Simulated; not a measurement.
## Run report: Pt₃Te₄, geometry relaxation (part 1 of 2)

The run: geometry relaxation of Pt₃Te₄ (R-3m, 7 atoms in the cell). Method and program: DFT PBEsol, scalar-relativistic, plane waves, PAW, PAW set soft_1, no spin polarisation.

The structure derives from an entry of the Crystallography Open Database.

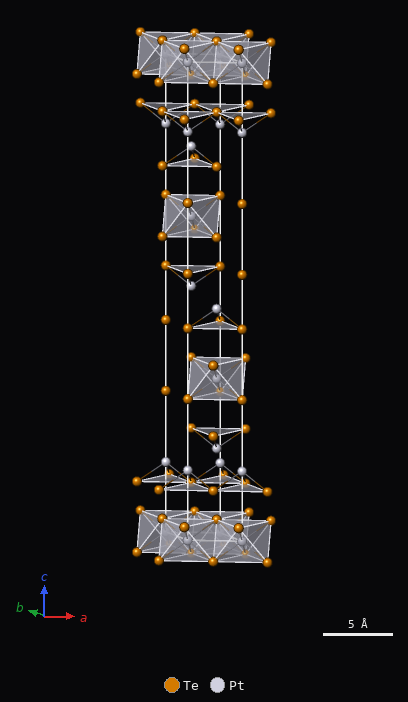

**Figure 1.** The structure as given in the input (polyhedral view of the cell 3 times as large as that of the calculation, set on its symmetry axes, seen slightly off an axis; polyhedra are completed across the faces of the cell).

## Key numbers

- outcome: converged
- space group (tolerance 0.01 Å): R-3m (166)
- electrons treated: 118
- free energy: −64765.2460 eV
- Fermi energy: 14.091 eV
- gap on the k-point mesh: none (metallic)
- pressure: −0.12 GPa
- final volume: 163.11 Å³
- largest force (length of the vector) at the end: 0.025 eV/Å
- final cell: a = 11.989 Å, b = 11.989 Å, c = 11.989 Å, α = 19.21°, β = 19.21°, γ = 19.21°
- hardware: 4 threads of Arm Neoverse N1, 98 GiB of memory available, shared host
- wall time: 52 s (CPU time 3.3 min)
- peak memory: 0.7 GiB

## Remarks

The program warns: the PAW datasets were made with another functional. Spin–orbit coupling is left out, which matters for Pt.

## The input
```yaml
crystal:
  lattice:
    - [1.9940001493, 1.151236523, 11.79667]
    - [-1.9940001493, 1.151236523, 11.79667]
    - [0.0, -2.302473046, 11.79667]
  atoms:
    - { symbol: Te, position: [0.443, 0.443, 0.443] }
    - { symbol: Te, position: [0.557, 0.557, 0.557] }
    - { symbol: Te, position: [0.295, 0.295, 0.295] }
    - { symbol: Te, position: [0.705, 0.705, 0.705] }
    - { symbol: Pt, position: [0.0, 0.0, 0.0] }
    - { symbol: Pt, position: [0.146, 0.146, 0.146] }
    - { symbol: Pt, position: [0.854, 0.854, 0.854] }
basis:
  ecutwfc: 420
kpoints:
  mp_grid: { grid: [6, 6, 6] }
hamiltonian:
  xc: pbesol
  pseudopotentials: { kind: paw, paw: { folder: soft_1 } }
scf:
  occupations: { method: gaussian, width: 0.1 }
output:
  forces: true
  stress: true
  eigenvalues: true
relax:
  adjacent_minimum: "off"
  f_tol: 0.05
  max_steps: 80
  cell: { stress_tol: 0.5 }
```

Command:
```bash
dft run input.yaml --threads 4 --pin off --max-ram 8192MiB --backend cpu --events-out ev --progress --plain --runs-dir out
```

## What the program printed
```
Warning: [file] the record states the generating functional pbe (its physics header spells it `PBE`), which answers neither for hamiltonian.xc's functional nor for the pbesol family's — results may be inconsistent (PPs are generated against a specific XC)
Warning: [file] the record states the generating functional pbe (its physics header spells it `PBE`), which answers neither for hamiltonian.xc's functional nor for the pbesol family's — results may be inconsistent (PPs are generated against a specific XC)
basis.fft_grid_basis auto: the FFT boxes are laid along the combinations [[1, 0, -1], [0, 1, -1], [0, 0, 1]] of the cell's own vectors, 3.988, 3.988 and 12.019 Å long. The dense box has 27×27×81 points. Along the cell's own vectors, as sized, it would have 81×81×81, 9.00 times as many. Of the 12 symmetry operations that the crystal satisfies within crystal.symmetry.tolerance (time reversal apart; of a slab, those that keep its plane) the dense box along the cell's own vectors carries 12, and the one as laid loses 8 of those. basis.fft_grid_basis: typed keeps the cell's own vectors: state it where this run's energies or levels are differenced outside the engine with another run's, or held beside a run that keeps those vectors.
Engine: dft, aarch64-unknown-linux-gnu
Pseudopotentials: kind: paw
Pseudopotential: Te, paw, valence charge 16, recommended cutoff 420 eV (normal), [file]
Pseudopotential: Pt, paw, valence charge 18, recommended cutoff 420 eV (normal), [file]
Functional definition: PBEsol
  exchange = pbesol_x
  correlation = pbesol_c
Crystal: 7 atoms, lattice volume = 162.480 Å³
Basis set: ecut = 420 eV, 3183 PW (Γ), FFT grids on a1−a3, a2−a3, a3, exchange–correlation on 54×54×162 points (8 copies of the dense FFT grid, shifted against one another)
Bands: 71, of which v1, the nominal top of the filled ones, is band 59 counted from 1 (58 counted from 0)
Symmetry: 12 space group operations
Space group: R-3m (ITA 166), of the structure as read, at distance tolerance 5.5e-5 Å
k-points: 32 of 216
Non-local potential: Te, projectors of the file, l = 0: 2, l = 1: 2, l = 2: 2, l = 3: 1
Non-local potential: Pt, projectors of the file, l = 0: 3, l = 1: 2, l = 2: 2, l = 3: 1
PAW form: soft (Blöchl's): semilocal exchange-correlation on the pseudo side does not see the compensation charge
PAW frozen core: Te, regenerated for the run's functional, and the local potential with it (the file was generated under x = pbe(κ = 0.804, μ = 0.2195149727645171), c = pbe(β = 0.06672455060314922))
PAW frozen core: Pt, regenerated for the run's functional, and the local potential with it (the file was generated under x = pbe(κ = 0.804, μ = 0.2195149727645171), c = pbe(β = 0.06672455060314922))
PAW one-centre angular grid: Te, 590 points (default); XC on 64 Gauss nodes
PAW one-centre angular grid: Pt, 590 points (default); XC on 64 Gauss nodes
Initial density: superposition of atomic densities (chi_scale 0.1, normalization cell, long waves kept (reshape's long-wave potential 0.40 eV rms))
Initial wavefunctions: pseudopotential atomic-orbital guess
Functional: x = pbesol(κ = 0.804, μ = 0.12345679012345678), c = pbesol(β = 0.046)
SCF iter   1: F=—  HF=-64767.938495 eV  |F-HF|=—  |Δ(HF+E_count)|=         —  Δρ=8.00e-2  dr2=1.81e1  ethr=3.10e-3  ⟨swp⟩=7.1  Hψ=9159  notcnv=0  defer=33
preconditioner: auto → Kerker (q_TF=auto, 2.587 Å⁻¹)  [metal: Δε(μ)=0.017 eV  Ē_g=8.495 eV  σ=0.100 eV  W_gap=0.09  n_scr=50 (ndim 8)  ℏωp=21.4 eV  f_vac=0.005  D(μ)=4.09/eV (n_scr^D=32)]
SCF iter   2: F=—  HF=-64765.847634 eV  |F-HF|=—  |Δ(HF+E_count)|=    2.09e0  Δρ=3.86e-2  dr2=5.39e0  ethr=3.10e-3  ⟨swp⟩=2.5  Hψ=3434  notcnv=0  defer=166
SCF iter   3: F=—  HF=-64765.214157 eV  |F-HF|=—  |Δ(HF+E_count)|=   6.33e-1  Δρ=5.81e-3  dr2=5.03e-1  ethr=3.10e-3  ⟨swp⟩=2.0  Hψ=2931  notcnv=0  defer=166
SCF iter   4: F=—  HF=-64765.184471 eV  |F-HF|=—  |Δ(HF+E_count)|=   2.97e-2  Δρ=1.63e-3  dr2=7.23e-2  ethr=4.26e-4  ⟨swp⟩=1.4  Hψ=2645  notcnv=0  defer=162
SCF iter   5: F=—  HF=-64765.179075 eV  |F-HF|=—  |Δ(HF+E_count)|=   5.40e-3  Δρ=7.08e-4  dr2=1.14e-2  ethr=6.13e-5  ⟨swp⟩=1.1  Hψ=2100  notcnv=0  defer=162
SCF iter   6: F=—  HF=-64765.177989 eV  |F-HF|=—  |Δ(HF+E_count)|=   1.09e-3  Δρ=3.00e-4  dr2=4.33e-4  ethr=9.63e-6  ⟨swp⟩=1.5  Hψ=2136  notcnv=0  defer=162
SCF iter   7: F=—  HF=-64765.177937 eV  |F-HF|=—  |Δ(HF+E_count)|=   5.22e-5  Δρ=1.11e-4  dr2=3.21e-5  ethr=3.67e-7  ⟨swp⟩=2.0  Hψ=3591  notcnv=0  defer=162
SCF iter   8: F=—  HF=-64765.177946 eV  |F-HF|=—  |Δ(HF+E_count)|=   8.85e-6  Δρ=3.35e-5  dr2=3.83e-6  ethr=2.72e-8  ⟨swp⟩=2.4  Hψ=3332  notcnv=0  defer=164
SCF iter   9: F=—  HF=-64765.177946 eV  |F-HF|=—  |Δ(HF+E_count)|=   1.46e-7  Δρ=1.12e-5  dr2=3.67e-7  ethr=3.24e-9  ⟨swp⟩=2.0  Hψ=2949  notcnv=0  defer=164
SCF iter  10: F=-64765.177946 eV  HF=-64765.177946 eV  |F-HF|=1.05e-8  |Δ(HF+E_count)|=   5.88e-9  Δρ=3.42e-6  dr2=3.44e-8  ethr=8.47e-11  ⟨swp⟩=12.8  Hψ=11020  notcnv=0
SCF 1 converged in 10 iterations: F = -64765.177946 eV  dr2 = 3.44e-8
  greatest PAW one-centre occupation: 1.000 electrons in one spin orbital (limit 2), on the Pt atom at site 4 (counted from 0), in its partial waves of l = 0
relax step   1: F+E_penalty+E_count = -64765.17794614 eV  Δ(F+E_penalty+E_count) = +0.000e0 eV  max|allowed force component| = 7.394e-1 eV/Å  Δτ_max = 0.0000 Å  P = -1.226 GPa  Ω = 162.480 Å³  (10 SCF iters, dr2 threshold 1.00e-7 eV, accepted)
Crystal: 7 atoms, lattice volume = 162.532 Å³
Initial density: handed on by an earlier stage of this run
Initial wavefunctions: those handed on with the density
iter 1 solved again at ethr=5.22e-5 eV; its pass at ethr=3.10e-3 eV (dr2=6.16e-2 eV) is discarded
SCF iter   1: F=—  HF=-64765.160596 eV  |F-HF|=—  |Δ(HF+E_count)|=         —  Δρ=7.12e-3  dr2=6.10e-2  ethr=5.22e-5  ⟨swp⟩=1.9  Hψ=10587  notcnv=0
preconditioner: auto → LDOS  [metal: Δε(μ)=0.099 eV  Ē_g=8.956 eV  σ=0.100 eV  W_gap=0.43  n_scr=50 (ndim 8)  ℏωp=21.4 eV  f_vac=0.016  D(μ)=1.71/eV (n_scr^D=4)  β→1.0]
SCF iter   2: F=—  HF=-64765.160352 eV  |F-HF|=—  |Δ(HF+E_count)|=   2.44e-4  Δρ=3.12e-3  dr2=3.85e-2  ethr=5.17e-5  ⟨swp⟩=2.0  Hψ=4215  notcnv=0
SCF iter   3: F=—  HF=-64765.151574 eV  |F-HF|=—  |Δ(HF+E_count)|=   8.78e-3  Δρ=1.42e-3  dr2=5.91e-3  ethr=3.27e-5  ⟨swp⟩=2.0  Hψ=3855  notcnv=0
SCF iter   4: F=—  HF=-64765.150338 eV  |F-HF|=—  |Δ(HF+E_count)|=   1.24e-3  Δρ=3.27e-4  dr2=3.21e-4  ethr=5.01e-6  ⟨swp⟩=2.0  Hψ=2931  notcnv=0
SCF iter   5: F=—  HF=-64765.150283 eV  |F-HF|=—  |Δ(HF+E_count)|=   5.54e-5  Δρ=7.32e-5  dr2=8.68e-6  ethr=2.72e-7  ⟨swp⟩=2.0  Hψ=3216  notcnv=0
SCF iter   6: F=-64765.150283 eV  HF=-64765.150283 eV  |F-HF|=1.03e-8  |Δ(HF+E_count)|=   3.83e-7  Δρ=2.16e-5  dr2=4.99e-7  ethr=5.93e-10  ⟨swp⟩=6.2  Hψ=11962  notcnv=0
SCF 2 converged in 6 iterations: F = -64765.150283 eV  dr2 = 4.99e-7
  greatest PAW one-centre occupation: 1.000 electrons in one spin orbital (limit 2), on the Pt atom at site 6 (counted from 0), in its partial waves of l = 0
relax step   2: F+E_penalty+E_count = -64765.15028266 eV  Δ(F+E_penalty+E_count) = +2.766e-2 eV  max|allowed force component| = 9.275e-1 eV/Å  Δτ_max = 0.1947 Å  P = +2.617 GPa  Ω = 162.532 Å³  energy of the carried Pulay correction = -1.633e-5 eV  (6 SCF iters, dr2 threshold 7.00e-7 eV, rejected (line search))
Crystal: 7 atoms, lattice volume = 163.203 Å³
Basis set: ecut = 420 eV, 3207 PW (Γ), FFT grids on a1−a3, a2−a3, a3, exchange–correlation on 54×54×162 points (8 copies of the dense FFT grid, shifted against one another)
iter 1 solved again at ethr=1.63e-5 eV; its pass at ethr=3.10e-3 eV (dr2=1.93e-2 eV) is discarded
SCF iter   1: F=—  HF=-64765.247724 eV  |F-HF|=—  |Δ(HF+E_count)|=         —  Δρ=4.04e-3  dr2=2.46e-2  ethr=1.63e-5  ⟨swp⟩=2.1  Hψ=10284  notcnv=0
preconditioner: auto → LDOS  [metal: Δε(μ)=0.038 eV  Ē_g=8.833 eV  σ=0.100 eV  W_gap=0.21  n_scr=50 (ndim 8)  ℏωp=21.4 eV  f_vac=0.012  D(μ)=2.09/eV (n_scr^D=4)  β→1.0]
SCF iter   2: F=—  HF=-64765.247677 eV  |F-HF|=—  |Δ(HF+E_count)|=   4.73e-5  Δρ=1.79e-3  dr2=1.11e-2  ethr=1.63e-5  ⟨swp⟩=2.0  Hψ=3838  notcnv=0
SCF iter   3: F=—  HF=-64765.245104 eV  |F-HF|=—  |Δ(HF+E_count)|=   2.57e-3  Δρ=8.60e-4  dr2=2.05e-3  ethr=9.42e-6  ⟨swp⟩=2.0  Hψ=3868  notcnv=0
SCF iter   4: F=—  HF=-64765.244655 eV  |F-HF|=—  |Δ(HF+E_count)|=   4.49e-4  Δρ=1.68e-4  dr2=7.88e-5  ethr=1.74e-6  ⟨swp⟩=2.0  Hψ=2918  notcnv=0
SCF iter   5: F=—  HF=-64765.244658 eV  |F-HF|=—  |Δ(HF+E_count)|=   2.57e-6  Δρ=4.82e-5  dr2=4.48e-6  ethr=6.67e-8  ⟨swp⟩=2.3  Hψ=3819  notcnv=0
SCF iter   6: F=—  HF=-64765.244668 eV  |F-HF|=—  |Δ(HF+E_count)|=   9.90e-6  Δρ=1.30e-5  dr2=2.24e-7  ethr=3.80e-9  ⟨swp⟩=2.0  Hψ=3912  notcnv=0
SCF iter   7: F=—  HF=-64765.244668 eV  |F-HF|=—  |Δ(HF+E_count)|=   2.53e-8  Δρ=3.75e-6  dr2=9.90e-9  ethr=1.90e-10  ⟨swp⟩=2.2  Hψ=3231  notcnv=0
SCF iter   8: F=-64765.244668 eV  HF=-64765.244668 eV  |F-HF|=4.29e-10  |Δ(HF+E_count)|=   9.47e-9  Δρ=8.02e-7  dr2=4.95e-10  ethr=5.93e-12  ⟨swp⟩=6.1  Hψ=8570  notcnv=0
SCF 3 converged in 8 iterations: F = -64765.244668 eV  dr2 = 4.95e-10
relax step   3: F+E_penalty+E_count = -64765.24466765 eV  Δ(F+E_penalty+E_count) = -6.672e-2 eV  max|allowed force component| = 1.006e-1 eV/Å  Δτ_max = 0.0887 Å  P = -0.131 GPa  Ω = 163.203 Å³  energy of the carried Pulay correction = -2.277e-4 eV  (8 SCF iters, accepted)
Crystal: 7 atoms, lattice volume = 163.108 Å³
Basis set: ecut = 420 eV, 3219 PW (Γ), FFT grids on a1−a3, a2−a3, a3, exchange–correlation on 54×54×162 points (8 copies of the dense FFT grid, shifted against one another)
iter 1 solved again at ethr=3.16e-7 eV; its pass at ethr=3.10e-3 eV (dr2=3.73e-4 eV) is discarded
SCF iter   1: F=—  HF=-64765.245777 eV  |F-HF|=—  |Δ(HF+E_count)|=         —  Δρ=4.74e-4  dr2=2.37e-4  ethr=3.16e-7  ⟨swp⟩=3.0  Hψ=10712  notcnv=0
preconditioner: auto → LDOS  [metal: Δε(μ)=0.035 eV  Ē_g=8.835 eV  σ=0.100 eV  W_gap=0.19  n_scr=50 (ndim 8)  ℏωp=21.4 eV  f_vac=0.013  D(μ)=2.06/eV (n_scr^D=4)  β→1.0]
SCF iter   2: F=—  HF=-64765.245753 eV  |F-HF|=—  |Δ(HF+E_count)|=   2.40e-5  Δρ=1.20e-4  dr2=3.27e-5  ethr=2.01e-7  ⟨swp⟩=2.0  Hψ=3859  notcnv=0
SCF iter   3: F=—  HF=-64765.245746 eV  |F-HF|=—  |Δ(HF+E_count)|=   6.87e-6  Δρ=6.53e-5  dr2=1.04e-5  ethr=2.77e-8  ⟨swp⟩=2.0  Hψ=3948  notcnv=0
SCF iter   4: F=-64765.245742 eV  HF=-64765.245742 eV  |F-HF|=9.61e-8  |Δ(HF+E_count)|=   3.42e-6  Δρ=8.59e-6  dr2=1.30e-7  ethr=5.36e-10  ⟨swp⟩=5.4  Hψ=11380  notcnv=0
SCF 4 converged in 4 iterations: F = -64765.245742 eV  dr2 = 1.30e-7
relax step   4: F+E_penalty+E_count = -64765.24574226 eV  Δ(F+E_penalty+E_count) = -1.075e-3 eV  max|allowed force component| = 2.535e-2 eV/Å  Δτ_max = 0.0063 Å  P = -0.117 GPa  Ω = 163.108 Å³  energy of the carried Pulay correction = -1.978e-4 eV  (4 SCF iters, dr2 threshold 6.32e-7 eV, accepted)
Initial wavefunctions: pseudopotential atomic-orbital guess (no wavefunctions were taken with the density)
iter 1 solved again at ethr=2.38e-7 eV; its pass at ethr=3.10e-3 eV (dr2=2.81e-4 eV) is discarded
SCF iter   1: F=—  HF=-64765.245798 eV  |F-HF|=—  |Δ(HF+E_count)|=         —  Δρ=1.77e-4  dr2=1.19e-6  ethr=2.38e-7  ⟨swp⟩=3.0  Hψ=14711  notcnv=0
preconditioner: auto → LDOS  [metal: Δε(μ)=0.034 eV  Ē_g=8.836 eV  σ=0.100 eV  W_gap=0.19  n_scr=50 (ndim 8)  ℏωp=21.4 eV  f_vac=0.012  D(μ)=2.06/eV (n_scr^D=4)  β→1.0]
SCF iter   2: F=—  HF=-64765.245964 eV  |F-HF|=—  |Δ(HF+E_count)|=   1.66e-4  Δρ=8.11e-6  dr2=1.59e-7  ethr=1.01e-9  ⟨swp⟩=2.0  Hψ=4039  notcnv=0
SCF iter   3: F=—  HF=-64765.245964 eV  |F-HF|=—  |Δ(HF+E_count)|=   1.93e-8  Δρ=7.35e-6  dr2=1.47e-7  ethr=1.34e-10  ⟨swp⟩=2.0  Hψ=4053  notcnv=0
SCF iter   4: F=—  HF=-64765.245964 eV  |F-HF|=—  |Δ(HF+E_count)|=   2.47e-8  Δρ=2.74e-6  dr2=1.89e-8  ethr=1.25e-10  ⟨swp⟩=2.1  Hψ=2664  notcnv=0
SCF iter   5: F=-64765.245964 eV  HF=-64765.245964 eV  |F-HF|=7.86e-10  |Δ(HF+E_count)|=   5.64e-9  Δρ=6.15e-7  dr2=9.08e-10  ethr=5.93e-12  ⟨swp⟩=7.5  Hψ=8745  notcnv=0
SCF 5 converged in 5 iterations: F = -64765.245964 eV  dr2 = 9.08e-10
relax step   5: F+E_penalty+E_count = -64765.24596378 eV  Δ(F+E_penalty+E_count) = -2.215e-4 eV  max|allowed force component| = 2.520e-2 eV/Å  Δτ_max = 0.0000 Å  P = -0.117 GPa  Ω = 163.108 Å³  stress off target by 1.75e-1 GPa  SCF on the basis re-selected at this cell (its energy is not comparable with the rows above)  (5 SCF iters)
```

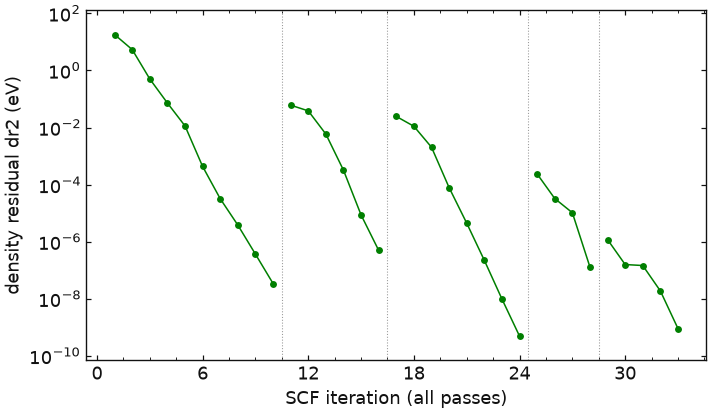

**Figure 2.** Convergence of the self-consistent field: density residual dr2 against the SCF iteration. The dotted lines part the SCF passes of the relaxation: geometry steps, rejected trials and re-solves on a re-selected basis. The 5 passes take 4 to 10 iterations each, 33 in all.

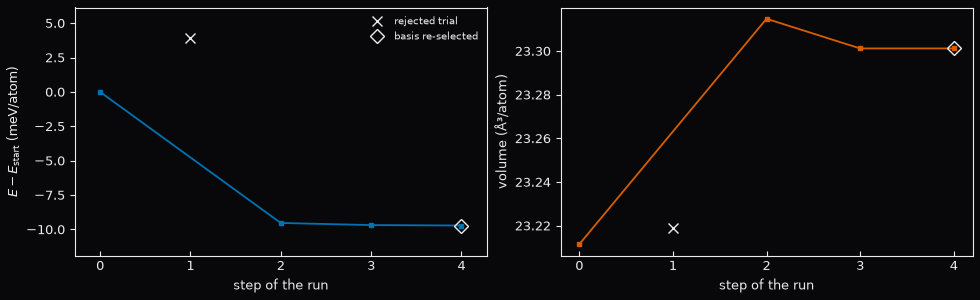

**Figure 3.** Progress of the relaxation, step by step (the first geometry is step 0 here and step 1 in the log).
